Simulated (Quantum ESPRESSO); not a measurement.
# MnB: which magnetic order is lowest, part 2 of 2

Wanted: the moments of MnB and the energy of each order that was tried.

Quantum ESPRESSO 7.5; PBE; plane waves with GBRV 1.5 PBE potentials, no spin-orbit coupling.

So far, absolute magnetization (μB): step 2 (run 1 (ferro ++++)) 8.68; step 3 (start 2: antiferro +−−+) 6.18.

## Step 4: Run 3 (antiferro +−+−)

pw.in

```
&CONTROL
  calculation = 'scf'
  prefix = 'pwscf'
  outdir = './tmp'
  pseudo_dir = './pseudo'
  disk_io = 'nowf'
/
&SYSTEM
  ibrav = 0
  celldm(1) = 8
  nat = 8
  ntyp = 3
  ecutwfc = 40
  ecutrho = 280
  nbnd = 48
  occupations = 'smearing'
  smearing = 'fd'
  degauss = 0.00367493
  nspin = 2
  starting_magnetization(1) = 0.2333
  starting_magnetization(2) = -0.2333
  starting_magnetization(3) = 0
/
&ELECTRONS
  conv_thr = 1.6d-08
  electron_maxstep = 150
  mixing_beta = 0.3
/
ATOMIC_SPECIES
Mn1    54.9380 mn_pbe_v1.5.uspp.F.UPF
Mn2    54.9380 mn_pbe_v1.5.uspp.F.UPF
B      10.8100 b_pbe_v1.4.uspp.F.UPF
CELL_PARAMETERS alat
   1.3141112951810    0.0000000000000    0.0000000000000
   0.0000000000000    0.7031789017615    0.0000000000000
   0.0000000000000    0.0000000000000    0.9796441802839
ATOMIC_POSITIONS crystal
Mn1     0.1758800000    0.2500000000    0.1208300000
Mn2     0.3241200000    0.7500000000    0.6208300000
Mn1     0.6758800000    0.2500000000    0.3791700000
Mn2     0.8241200000    0.7500000000    0.8791700000
B       0.0341000000    0.2500000000    0.6128000000
B       0.4659000000    0.7500000000    0.1128000000
B       0.5341000000    0.2500000000    0.8872000000
B       0.9659000000    0.7500000000    0.3872000000
K_POINTS automatic
6 10 8 0 0 0
```

Launch:

```bash
> OMP_NUM_THREADS=1 mpirun -n 4 pw.x -nk 4 -in pw.in > pw.out
```

Log:

```text
     [... lines left out ...]
Program PWSCF v.7.5 starts
     [... lines left out ...]
     number of atoms/cell      =            8
     [... lines left out ...]
     number of electrons       =        72.00
     number of Kohn-Sham states=           48
     kinetic-energy cutoff     =      40.0000  Ry
     charge density cutoff     =     280.0000  Ry
     scf convergence threshold =      1.6E-08
     [... lines left out ...]
      4 Sym. Ops. (no inversion) found ( 3 have fractional translation)
     [... lines left out ...]
     number of k points=   120  Fermi-Dirac smearing, width (Ry)=  0.0037
     [... lines left out ...]
     iteration # 15     ecut=    40.00 Ry     beta= 0.30
     [... lines left out ...]
     Magnetic moment per site  (integrated on atomic sphere of radius R)
     atom   1 (R=0.213)  charge= 12.6558  magn=  1.5992
     atom   2 (R=0.213)  charge= 12.6558  magn= -1.5992
     atom   3 (R=0.213)  charge= 12.6558  magn=  1.5992
     atom   4 (R=0.213)  charge= 12.6558  magn= -1.5992
     atom   5 (R=0.175)  charge=  1.4411  magn=  0.0115
     atom   6 (R=0.175)  charge=  1.4411  magn= -0.0115
     atom   7 (R=0.175)  charge=  1.4411  magn=  0.0115
     atom   8 (R=0.175)  charge=  1.4411  magn= -0.0115
     [... lines left out ...]
     the Fermi energy is    17.0353 ev
!    total energy              =    -870.64266231 Ry
     estimated scf accuracy    <          8.7E-09 Ry
     smearing contrib. (-TS)   =      -0.00410789 Ry
     [... lines left out ...]
     total magnetization       =    -0.00 Bohr mag/cell
     absolute magnetization    =     7.22 Bohr mag/cell
     convergence has been achieved in  15 iterations
```

Run time: 2.3 min. Hardware: 4 MPI ranks of Intel Xeon Platinum 8259CL at 2.50GHz (Skylake/Cascade Lake), shared host; peak memory 0.77 GiB; 9.2 min of CPU time.

Spin moment in the atom's sphere by atom:

```tsv
atom	spin moment in the atom's sphere (μB)
Mn1	1.60
Mn2	-1.60
Mn3	1.60
Mn4	-1.60
B5	0.01
B6	-0.01
B7	0.01
B8	-0.01
```

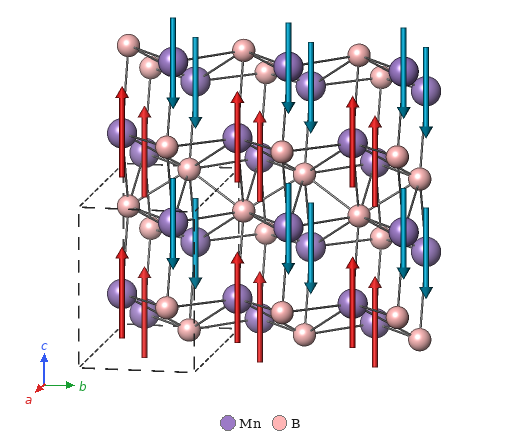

Spin moment in the atom's sphere as arrows, the longest 1.60 μB. Up and down stand for the sign. Arrows give size and sign along the axis of quantisation, drawn up and down the page. The two directions have two colours. 1×3×2 cells are drawn.

This step gave:

```
smearing term TS       : 0.05589 eV
magnetization          : 0 μB
absolute magnetization : 7.223 μB
final state            : antiferromagnetic
```

## Step 5: Start 4: antiferro ++−−

Edit pw.in of step 4 so:

```diff
@@ -38,4 +38,4 @@
 Mn1     0.1758800000    0.2500000000    0.1208300000
-Mn2     0.3241200000    0.7500000000    0.6208300000
-Mn1     0.6758800000    0.2500000000    0.3791700000
+Mn1     0.3241200000    0.7500000000    0.6208300000
+Mn2     0.6758800000    0.2500000000    0.3791700000
 Mn2     0.8241200000    0.7500000000    0.8791700000
```

Log:

```text
     [... lines left out ...]
Program PWSCF v.7.5 starts
     [... lines left out ...]
     number of atoms/cell      =            8
     [... lines left out ...]
     number of electrons       =        72.00
     number of Kohn-Sham states=           48
     kinetic-energy cutoff     =      40.0000  Ry
     charge density cutoff     =     280.0000  Ry
     scf convergence threshold =      1.6E-08
     [... lines left out ...]
      4 Sym. Ops. (no inversion) found ( 3 have fractional translation)
     [... lines left out ...]
     number of k points=   120  Fermi-Dirac smearing, width (Ry)=  0.0037
     [... lines left out ...]
     iteration # 16     ecut=    40.00 Ry     beta= 0.30
     [... lines left out ...]
     Magnetic moment per site  (integrated on atomic sphere of radius R)
     atom   1 (R=0.213)  charge= 12.6589  magn=  1.5734
     atom   2 (R=0.213)  charge= 12.6589  magn=  1.5734
     atom   3 (R=0.213)  charge= 12.6589  magn= -1.5743
     atom   4 (R=0.213)  charge= 12.6589  magn= -1.5743
     atom   5 (R=0.175)  charge=  1.4389  magn= -0.0177
     atom   6 (R=0.175)  charge=  1.4389  magn= -0.0177
     atom   7 (R=0.175)  charge=  1.4389  magn=  0.0178
     atom   8 (R=0.175)  charge=  1.4389  magn=  0.0178
     [... lines left out ...]
     the Fermi energy is    17.0872 ev
!    total energy              =    -870.64770184 Ry
     estimated scf accuracy    <       0.00000002 Ry
     smearing contrib. (-TS)   =      -0.00485625 Ry
     [... lines left out ...]
     total magnetization       =    -0.00 Bohr mag/cell
     absolute magnetization    =     7.12 Bohr mag/cell
     convergence has been achieved in  16 iterations
```

Elapsed: 2.4 min, on 4 MPI ranks; peak memory 0.77 GiB.

Read from the output:

```yaml
smearing_term_ts: 0.06607 eV
magnetization: 0 μB
absolute_magnetization: 7.121 μB
final_state: antiferromagnetic
largest_moment: 1.574 μB
```

## Step 6: Run 5, typed as ferri +++−

Edit pw.in of step 5 so:

```diff
@@ -14,3 +14,3 @@
   ecutrho = 280
-  nbnd = 48
+  nbnd = 52
   occupations = 'smearing'
@@ -39,3 +39,3 @@
 Mn1     0.3241200000    0.7500000000    0.6208300000
-Mn2     0.6758800000    0.2500000000    0.3791700000
+Mn1     0.6758800000    0.2500000000    0.3791700000
 Mn2     0.8241200000    0.7500000000    0.8791700000
```

Log:

```text
     [... lines left out ...]
Program PWSCF v.7.5 starts
     [... lines left out ...]
     number of atoms/cell      =            8
     [... lines left out ...]
     number of electrons       =        72.00
     number of Kohn-Sham states=           52
     kinetic-energy cutoff     =      40.0000  Ry
     charge density cutoff     =     280.0000  Ry
     scf convergence threshold =      1.6E-08
     [... lines left out ...]
      2 Sym. Ops. (no inversion) found ( 1 have fractional translation)
     [... lines left out ...]
     number of k points=   156  Fermi-Dirac smearing, width (Ry)=  0.0037
     [... lines left out ...]
     iteration # 91     ecut=    40.00 Ry     beta= 0.30
     [... lines left out ...]
     Magnetic moment per site  (integrated on atomic sphere of radius R)
     atom   1 (R=0.213)  charge= 12.6628  magn=  1.9160
     atom   2 (R=0.213)  charge= 12.6632  magn=  1.9157
     atom   3 (R=0.213)  charge= 12.6632  magn=  1.9160
     atom   4 (R=0.213)  charge= 12.6629  magn=  1.9159
     atom   5 (R=0.175)  charge=  1.4380  magn= -0.0716
     atom   6 (R=0.175)  charge=  1.4396  magn= -0.0717
     atom   7 (R=0.175)  charge=  1.4396  magn= -0.0717
     atom   8 (R=0.175)  charge=  1.4380  magn= -0.0716
     [... lines left out ...]
     the Fermi energy is    16.9731 ev
!    total energy              =    -870.69736718 Ry
     estimated scf accuracy    <          7.4E-09 Ry
     smearing contrib. (-TS)   =      -0.00207298 Ry
     [... lines left out ...]
     total magnetization       =     7.71 Bohr mag/cell
     absolute magnetization    =     8.68 Bohr mag/cell
     convergence has been achieved in  91 iterations
```

Elapsed: 19 min, on 4 MPI ranks; peak memory 0.91 GiB.

This step gave:

- smearing term TS: 0.02820 eV
- magnetization: 7.707 μB
- absolute magnetization: 8.675 μB
- final state: ferromagnetic
- largest moment: 1.916 μB

The typed signs were not kept.

## Step 7: Run 6 (no spin polarisation)

pw.in

```
&CONTROL
  calculation = 'scf'
  prefix = 'pwscf'
  outdir = './tmp'
  pseudo_dir = './pseudo'
  disk_io = 'nowf'
/
&SYSTEM
  ibrav = 0
  celldm(1) = 8
  nat = 8
  ntyp = 2
  ecutwfc = 40
  ecutrho = 280
  nbnd = 48
  occupations = 'smearing'
  smearing = 'fd'
  degauss = 0.00367493
/
&ELECTRONS
  conv_thr = 1.6d-08
  electron_maxstep = 150
  mixing_beta = 0.3
/
ATOMIC_SPECIES
Mn     54.9380 mn_pbe_v1.5.uspp.F.UPF
B      10.8100 b_pbe_v1.4.uspp.F.UPF
CELL_PARAMETERS alat
   1.3141112951810    0.0000000000000    0.0000000000000
   0.0000000000000    0.7031789017615    0.0000000000000
   0.0000000000000    0.0000000000000    0.9796441802839
ATOMIC_POSITIONS crystal
Mn      0.1758800000    0.2500000000    0.1208300000
Mn      0.3241200000    0.7500000000    0.6208300000
Mn      0.6758800000    0.2500000000    0.3791700000
Mn      0.8241200000    0.7500000000    0.8791700000
B       0.0341000000    0.2500000000    0.6128000000
B       0.4659000000    0.7500000000    0.1128000000
B       0.5341000000    0.2500000000    0.8872000000
B       0.9659000000    0.7500000000    0.3872000000
K_POINTS automatic
6 10 8 0 0 0
```

Log:

```text
     [... lines left out ...]
Program PWSCF v.7.5 starts
     [... lines left out ...]
     number of atoms/cell      =            8
     [... lines left out ...]
     number of electrons       =        72.00
     number of Kohn-Sham states=           48
     kinetic-energy cutoff     =      40.0000  Ry
     charge density cutoff     =     280.0000  Ry
     scf convergence threshold =      1.6E-08
     [... lines left out ...]
      8 Sym. Ops., with inversion, found ( 6 have fractional translation)
     [... lines left out ...]
     number of k points=   120  Fermi-Dirac smearing, width (Ry)=  0.0037
     [... lines left out ...]
     iteration # 12     ecut=    40.00 Ry     beta= 0.30
     [... lines left out ...]
     the Fermi energy is    17.0573 ev
!    total energy              =    -870.62198495 Ry
     estimated scf accuracy    <          5.1E-09 Ry
     smearing contrib. (-TS)   =      -0.00697625 Ry
     [... lines left out ...]
     convergence has been achieved in  12 iterations
```

The job ended after 59 s (4 MPI ranks; peak memory 0.55 GiB).

Numbers from this step:

```yaml
smearing_term_ts: 0.09492 eV
final_state: non-magnetic (no spin polarisation)
```

## Step 8: The states side by side

An order is kept where moments of 0.15 μB or more survive with the typed signs; meshes match where a doubled cell samples the same k points as the first cell.

Orders:

```tsv
start	final state	typed order kept	energy over the lowest (meV a seeded atom)	largest site moment (μB)	net moment (μB a cell of the first run)	mesh matched	CPU time (s)
ferro ++++	ferromagnetic	yes	0.001629	1.916	7.707	yes	497.9
antiferro +--+	antiferromagnetic	yes	182.1	1.381	0	yes	831.3
antiferro +-+-	antiferromagnetic	yes	186.1	1.599	0	yes	552.4
antiferro ++--	antiferromagnetic	yes	168.9	1.574	0.001817	yes	583.7
ferri +++-	ferromagnetic	no	0	1.916	7.707	yes	4577
no spin polarisation	non-magnetic	-	256.4	0	0	yes	235.5
```

## Step 9: Results

```
lowest state found      : ferromagnetic (from ferro ++++ and ferri +++-)
largest site moment     : 1.92 μB
next state with moments : antiferromagnetic, 169 meV a seeded atom higher
state without moments   : 256 meV a seeded atom higher
```

**Reading.** 1 start left the typed signs, so such an energy belongs to the state reached, not the one typed. This is the lowest of 6 collinear or spinless starts, no proof of the ground state.

[Logs and program files are shortened in this print: banners, set-up blocks, solver, clock and traceback lines can be left out without a mark of their own.]

[Logs are printed without paths, hosts, clocks, repeated set-up lines and the standing remarks that a program may print on its own settings, such as how far it seeks lower states.]

[Hosts, paths, dates, database ids (printed as entryN), source tags and the programs' standing remarks are cut or masked in the printed files.]

[Where a cell is said to come from a database of computed structures, the database is the Materials Project.]
